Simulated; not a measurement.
# Ge4Au: single-point calculation

- system: Ge4Au (slab, 5 atoms in the cell)
- method: DFT PBE+D3(BJ), scalar-relativistic, plane waves, PAW, PAW set soft_1, no spin polarisation

The structure derives from an entry of the Crystallography Open Database. Figures and captions count atoms from 1; the log counts them from 0 in places.

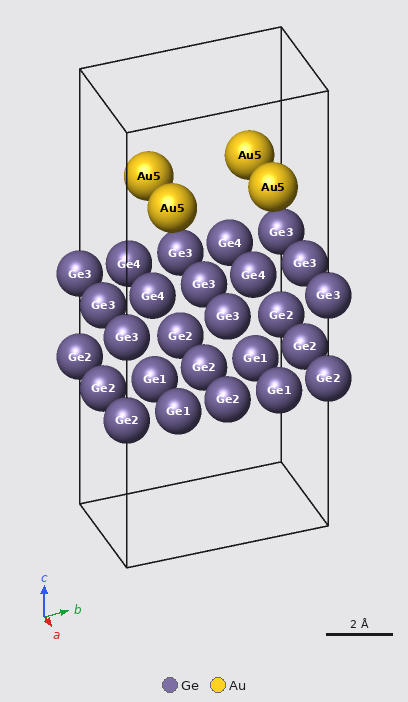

The structure (spheres-only view of the 2 × 2 repeat of the cell, with the vacuum cut short, seen slightly off an axis; atoms are numbered from 1 in the order of the input). An atom can appear more than once, as a periodic image.

**Input**
```yaml
crystal:
  lattice:
    - [4.0303587933, 0.0, 0.0]
    - [-2.0151793967, 3.4903931014, 0.0]
    - [0.0, 0.0, 21.4984134729]
  atoms:
    - { symbol: Ge, position: [0.3333333333, 0.6666666667, 0.1860602414] }
    - { symbol: Ge, position: [0.0, 0.0, 0.2243278812] }
    - { symbol: Ge, position: [0.0, 0.0, 0.3459155542] }
    - { symbol: Ge, position: [0.6666666667, 0.3333333333, 0.3813496974] }
    - { symbol: Au, position: [1.5555555556, 0.5555555556, 0.4976373483] }
basis:
  ecutwfc: 420
kpoints:
  mp_grid: { grid: [9, 9, 1] }
hamiltonian:
  xc: pbe
  pseudopotentials: { kind: paw, paw: { folder: soft_1 } }
  dispersion: d3bj
scf:
  occupations: { method: gaussian, width: 0.1 }
output:
  forces: true
  eigenvalues: true
efield:
  axis: 3
  dipole_correction: true
  ramp_width: 0.04
```

Launch command:
```bash
dft run input.yaml --threads 1 --pin off --max-ram 3072MiB --backend cpu --events-out ev --progress --plain --runs-dir out
```

**Output**
```
Engine: dft, aarch64-unknown-linux-gnu
Pseudopotentials: kind: paw
Pseudopotential: Ge, paw, valence charge 14, recommended cutoff 420 eV (normal), [file]
Pseudopotential: Au, paw, valence charge 19, recommended cutoff 420 eV (normal), [file]
Functional definition: PBE
  parameter kappa = 0.804
  parameter beta = 0.06672455060314922
  exchange = pbe_x(kappa = kappa, mu = beta*pi^2/3)
  correlation = pbe_c(beta = beta)
Crystal: 5 atoms, lattice volume = 302.430 Å³
Basis set: ecut = 420 eV, 5951 PW (Γ), exchange–correlation on 54×54×288 points (8 copies of the dense FFT grid, shifted against one another)
Bands: 45, of which v1, the nominal top of the filled ones, is band 38 counted from 1 (37 counted from 0)
Symmetry: 1 space group operations
Space group: P1 (ITA 1), of the structure as read, at distance tolerance 6.7e-5 Å
k-points: 41 of 81 (time reversal used)
Non-local potential: Ge, projectors of the file, l = 0: 2, l = 1: 2, l = 2: 3, l = 3: 1
Non-local potential: Au, projectors of the file, l = 0: 3, l = 1: 2, l = 2: 2, l = 3: 1
PAW form: soft (Blöchl's): semilocal exchange-correlation on the pseudo side does not see the compensation charge
PAW one-centre angular grid: Ge, 590 points (default); XC on 64 Gauss nodes
PAW one-centre angular grid: Au, 590 points (default); XC on 64 Gauss nodes
Initial density: superposition of atomic densities (neutral atoms: chi_scale 0, normalization atom)
Initial wavefunctions: pseudopotential atomic-orbital guess
Functional: x = pbe(κ = 0.804, μ = 0.2195149727645171), c = pbe(β = 0.06672455060314922)
SCF iter   1: F=—  HF=-30330.032343 eV  |F-HF|=—  |Δ(HF+E_count)|=         —  Δρ=2.14e-2  dr2=2.94e0  ethr=3.10e-3  p=0.000 e·Å  D=1.69e-8 V/Å  ΔV_dip=-0.00 eV  dr2_dipole=3.93e-1  V_vac-E_F(+/−)=5.72/5.72 eV  ⟨swp⟩=7.6  Hψ=7503  notcnv=0
efield: sawtooth ramp at fractional position 0.8218 (placed from the atoms, in the widest stretch of the axis that holds none; the zero of the levels goes with the place), width 0.0400; the density the first Hamiltonian is built on has a dipole p = 0.000 e·Å; the dipole correction subtracts the counter field D = 1.69e-8 V/Å, which shifts the + side's vacuum level by -0.00 eV against the − side's; the planar-averaged density in the ramp window peaks in size at 1.8e-6 e/Å³
preconditioner: auto → LDOS  [metal: Δε(μ)=0.029 eV  Ē_g=19.292 eV  σ=0.100 eV  W_gap=0.16  n_scr=68 (ndim 8)  ℏωp=17.5 eV  f_vac=0.539  D(μ)=5.40/eV (n_scr^D=12)  β→1.0]
SCF iter   2: F=—  HF=-30329.796938 eV  |F-HF|=—  |Δ(HF+E_count)|=   2.35e-1  Δρ=9.95e-3  dr2=5.57e-1  ethr=3.10e-3  p=-0.005 e·Å  D=-3.29e-3 V/Å  ΔV_dip=0.07 eV  dr2_dipole=1.96e-4  V_vac-E_F(+/−)=5.30/5.23 eV  ⟨swp⟩=2.5  Hψ=2791  notcnv=0  defer=95
SCF iter   3: F=—  HF=-30329.745142 eV  |F-HF|=—  |Δ(HF+E_count)|=   5.18e-2  Δρ=5.68e-3  dr2=3.43e-1  ethr=7.43e-4  p=-0.020 e·Å  D=-1.20e-2 V/Å  ΔV_dip=0.26 eV  dr2_dipole=3.19e-2  V_vac-E_F(+/−)=5.32/5.06 eV  ⟨swp⟩=2.9  Hψ=3568  notcnv=0  defer=95
SCF iter   4: F=—  HF=-30329.699269 eV  |F-HF|=—  |Δ(HF+E_count)|=   4.59e-2  Δρ=1.56e-3  dr2=5.12e-2  ethr=4.57e-4  p=-0.024 e·Å  D=-1.42e-2 V/Å  ΔV_dip=0.30 eV  dr2_dipole=8.98e-4  V_vac-E_F(+/−)=5.18/4.88 eV  ⟨swp⟩=2.0  Hψ=2373  notcnv=0  defer=93
SCF iter   5: F=—  HF=-30329.694650 eV  |F-HF|=—  |Δ(HF+E_count)|=   4.62e-3  Δρ=9.92e-4  dr2=7.97e-3  ethr=6.82e-5  p=-0.032 e·Å  D=-1.93e-2 V/Å  ΔV_dip=0.41 eV  dr2_dipole=3.69e-4  V_vac-E_F(+/−)=5.12/4.71 eV  ⟨swp⟩=2.7  Hψ=3520  notcnv=0  defer=88
SCF iter   6: F=—  HF=-30329.693105 eV  |F-HF|=—  |Δ(HF+E_count)|=   1.55e-3  Δρ=4.32e-4  dr2=2.73e-3  ethr=1.06e-5  p=-0.034 e·Å  D=-2.04e-2 V/Å  ΔV_dip=0.44 eV  dr2_dipole=6.90e-4  V_vac-E_F(+/−)=5.10/4.67 eV  ⟨swp⟩=2.0  Hψ=3126  notcnv=0  defer=88
SCF iter   7: F=—  HF=-30329.693052 eV  |F-HF|=—  |Δ(HF+E_count)|=   5.24e-5  Δρ=2.58e-4  dr2=1.39e-3  ethr=3.64e-6  p=-0.036 e·Å  D=-2.16e-2 V/Å  ΔV_dip=0.46 eV  dr2_dipole=6.12e-4  V_vac-E_F(+/−)=5.10/4.64 eV  ⟨swp⟩=1.5  Hψ=1769  notcnv=0  defer=88
SCF iter   8: F=—  HF=-30329.692995 eV  |F-HF|=—  |Δ(HF+E_count)|=   5.69e-5  Δρ=1.24e-4  dr2=4.56e-4  ethr=1.85e-6  p=-0.037 e·Å  D=-2.24e-2 V/Å  ΔV_dip=0.48 eV  dr2_dipole=2.13e-4  V_vac-E_F(+/−)=5.11/4.63 eV  ⟨swp⟩=1.5  Hψ=1778  notcnv=0  defer=88
SCF iter   9: F=—  HF=-30329.692969 eV  |F-HF|=—  |Δ(HF+E_count)|=   2.65e-5  Δρ=4.73e-5  dr2=3.01e-5  ethr=6.09e-7  p=-0.038 e·Å  D=-2.28e-2 V/Å  ΔV_dip=0.49 eV  dr2_dipole=1.26e-5  V_vac-E_F(+/−)=5.11/4.62 eV  ⟨swp⟩=1.7  Hψ=1814  notcnv=0  defer=88
SCF iter  10: F=—  HF=-30329.693012 eV  |F-HF|=—  |Δ(HF+E_count)|=   4.33e-5  Δρ=2.20e-5  dr2=5.66e-6  ethr=4.01e-8  p=-0.038 e·Å  D=-2.28e-2 V/Å  ΔV_dip=0.49 eV  dr2_dipole=1.85e-6  V_vac-E_F(+/−)=5.11/4.62 eV  ⟨swp⟩=2.0  Hψ=2550  notcnv=0  defer=88
SCF iter  11: F=—  HF=-30329.693011 eV  |F-HF|=—  |Δ(HF+E_count)|=   7.74e-7  Δρ=8.51e-6  dr2=3.75e-7  ethr=7.55e-9  p=-0.038 e·Å  D=-2.28e-2 V/Å  ΔV_dip=0.49 eV  dr2_dipole=1.03e-7  V_vac-E_F(+/−)=5.11/4.62 eV  ⟨swp⟩=2.0  Hψ=2917  notcnv=0  defer=88
SCF iter  12: F=-30329.693012 eV  HF=-30329.693012 eV  |F-HF|=1.76e-7  |Δ(HF+E_count)|=   5.10e-7  Δρ=3.78e-6  dr2=5.72e-8  ethr=1.33e-10  p=-0.038 e·Å  D=-2.29e-2 V/Å  ΔV_dip=0.49 eV  dr2_dipole=3.33e-9  V_vac-E_F(+/−)=5.11/4.62 eV  ⟨swp⟩=14.0  Hψ=8558  notcnv=0
SCF 1 converged in 12 iterations: F = -30329.693012 eV  dr2 = 5.72e-8
  greatest PAW one-centre occupation: 1.000 electrons in one spin orbital (limit 2), on the Au atom at site 4 (counted from 0), in its partial waves of l = 0
```

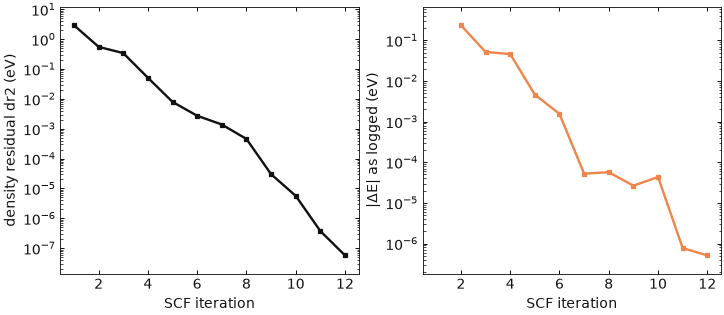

Convergence of the self-consistent field: density residual dr2 and size of the energy change against the SCF iteration. The residual falls at every step.

```
SCF converged after 12 iterations
Free energy (F): -30329.693012 eV
Harris-Foulkes:  -30329.693012 eV  (|F-HF|=1.76e-7)
Internal energy: -30329.664048 eV  (E = F + TS)
E sigma→0 (E₀):  -30329.678530 eV
Entropy (-TS):   -0.028964 eV (-5.793 meV/atom)
Fermi energy:    0.353879 eV
Dipole field:    D = -0.022913 V/Å  (p = -0.038296 e·Å, saw-weighted, corrected)
Work function:   Φ+ = 5.1120 eV   Φ− = 4.6194 eV
Levels:          The Fermi level and band energies are counted from a zero that moves with the ramp; work functions are not
--- Per-component energies (eV) ---
  E_band       = -1582.059467
  E_kinetic    = 945.353986
  E_local      = -57423.512402  (includes V_loc(G=0)·N_el)
  E_nonlocal   = 964.660331
  E_hartree    = 28000.816651
  E_xc         = -497.564082
  E_vxc        = -515.309159  (∫ρ·V_xc dr)
  E_paw        = -17780.625804  (= ΣΔE_a)
  E_vpaw       = -1554.763355  (= ΣTr[D̂ρ^β])
  E_aug_tail   = 0.001696  (compensation charges beyond the density's cutoff)
  E_efield     = 0.000439  (sawtooth field / dipole correction)
  E_vefield    = -0.125426  (∫n·V_field dr)
  E_ewald      = 15462.372992
  E_disp       = -1.167856  (pairwise vdW)
  E_smearing   = -0.028964  (= −TS)
  E_closure    = -0.000000  (closes the sum)
  Σ components = -30329.693012   (vs F -30329.693012, Δ=0.00e0)
--- Forces (eV/Å), atoms counted from 1 ---
  atom   1  Ge     0.03304317    -0.03894421     0.13555227
  atom   2  Ge    -0.05444849     0.04996193     0.13674087
  atom   3  Ge     0.07812480    -0.02923363    -0.31329524
  atom   4  Ge    -0.52463036     0.39964837     1.33994672
  atom   5  Au     0.46790641    -0.38143055    -1.29893092
  max |Σ_I F_I| component: 1.37e-5 eV/Å
--- Band table (eV; the first three rows and the last of 41) ---
  k-point 0: bands = ["-103.2239", "-54.7583", "-54.5537", "-54.5326", "-24.1209", "-24.1187", "-24.0671", "-24.0560", "-24.0521", "-24.0043", "-23.9646", "-23.9636", "-23.9093", "-23.9044", "-23.8875", "-23.8798", "-23.8597", "-23.8536", "-23.8513", "-23.8375", "-23.7335", "-23.7309", "-23.6953", "-23.6944", "-11.2663", "-10.3854", "-5.1633", "-2.8178", "-2.2011", "-1.7739", "-1.7245", "-1.5686", "-1.5496", "-0.5989", "-0.1530", "-0.1235", "0.4267", "0.4421", "1.1245", "1.5794", "2.3584", "4.0164", "4.0544", "4.4836", "4.5181"]
  k-point 1: bands = ["-103.2239", "-54.7583", "-54.5538", "-54.5328", "-24.1247", "-24.1222", "-24.0682", "-24.0550", "-24.0419", "-24.0001", "-23.9661", "-23.9647", "-23.9105", "-23.9054", "-23.8921", "-23.8879", "-23.8626", "-23.8447", "-23.8426", "-23.8320", "-23.7427", "-23.7394", "-23.6918", "-23.6872", "-11.1336", "-10.2512", "-5.1719", "-2.9091", "-2.1890", "-1.8845", "-1.7158", "-1.6006", "-1.5554", "-1.3814", "-1.0095", "-0.4368", "0.0950", "0.2115", "2.1416", "2.2245", "2.6224", "3.9633", "4.3819", "4.4749", "4.7864"]
  k-point 2: bands = ["-103.2239", "-54.7584", "-54.5540", "-54.5330", "-24.1302", "-24.1274", "-24.0763", "-24.0430", "-24.0315", "-23.9874", "-23.9695", "-23.9628", "-23.9238", "-23.9174", "-23.8953", "-23.8834", "-23.8649", "-23.8388", "-23.8287", "-23.8153", "-23.7601", "-23.7541", "-23.6898", "-23.6752", "-10.7425", "-9.8557", "-5.4141", "-3.7642", "-2.7799", "-2.0437", "-1.9080", "-1.6955", "-1.6033", "-1.4822", "-1.4276", "-0.9377", "-0.3033", "0.2628", "1.7280", "2.5227", "2.8757", "4.6474", "5.0629", "5.1765", "5.3584"]
  k-point 40: bands = ["-103.2239", "-54.7584", "-54.5542", "-54.5338", "-24.1416", "-24.1224", "-24.0933", "-24.0261", "-24.0184", "-23.9772", "-23.9717", "-23.9497", "-23.9426", "-23.9303", "-23.8984", "-23.8711", "-23.8647", "-23.8514", "-23.8068", "-23.7887", "-23.7774", "-23.7663", "-23.7095", "-23.6556", "-9.6779", "-8.7924", "-6.7906", "-5.9096", "-2.8143", "-2.4795", "-2.0798", "-1.8311", "-1.7165", "-1.5680", "-1.4255", "-1.3425", "-0.5384", "0.3441", "1.7395", "2.7897", "3.0661", "3.6343", "4.6104", "5.4239", "5.9004"]
```

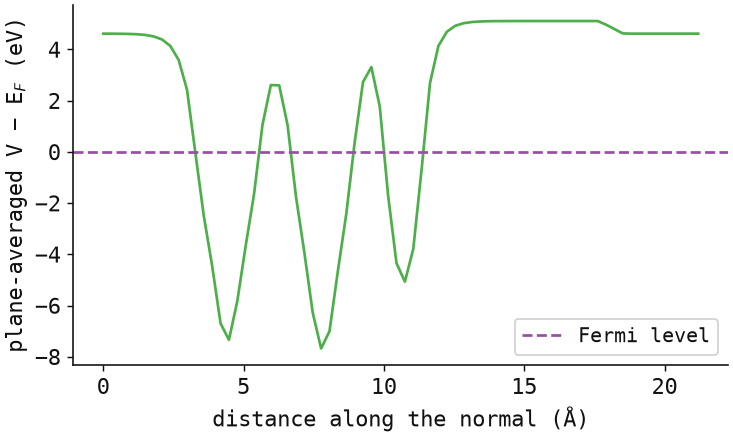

Plane average of the electrostatic potential energy of an electron across the cell, from the Fermi level. The vacuum level lies 5.11 eV above the Fermi level on the upper side and 4.62 eV on the lower.

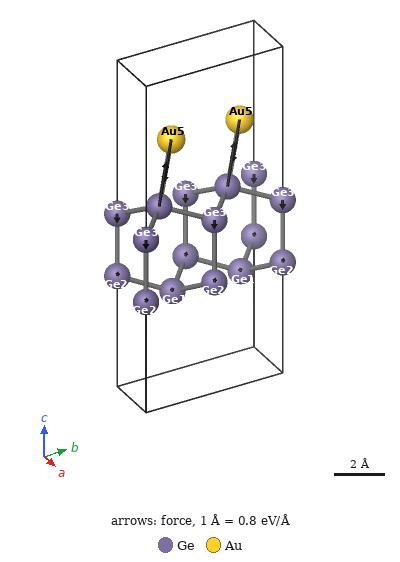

Forces on the atoms as black arrows (ball-and-stick view of the 1 × 2 repeat of the cell, with the vacuum cut short, seen slightly off an axis; atoms are numbered from 1 in the order of the input). The largest act on Ge4 (1.49 eV/Å); Au5 (1.43 eV/Å). The geometry is not a stationary point of this energy.

**Key numbers**

| quantity | value |
| --- | --- |
| outcome | converged |
| electrons treated | 75 |
| free energy | −30329.6930 eV |
| work function, top face | 5.11 eV |
| work function, bottom face | 4.62 eV |
| Fermi energy | 0.354 eV |
| gap on the k-point mesh | none (metallic) |
| work function (upper face) | 5.11 eV |
| largest force (length of the vector) | 1.493 eV/Å |
| hardware | 1 thread of Arm Neoverse V1, 24 GiB of memory available, shared host |
| wall time | 53 s |
| peak memory | 0.66 GiB |

**Notes**

Spin–orbit coupling is left out, which matters for Au.
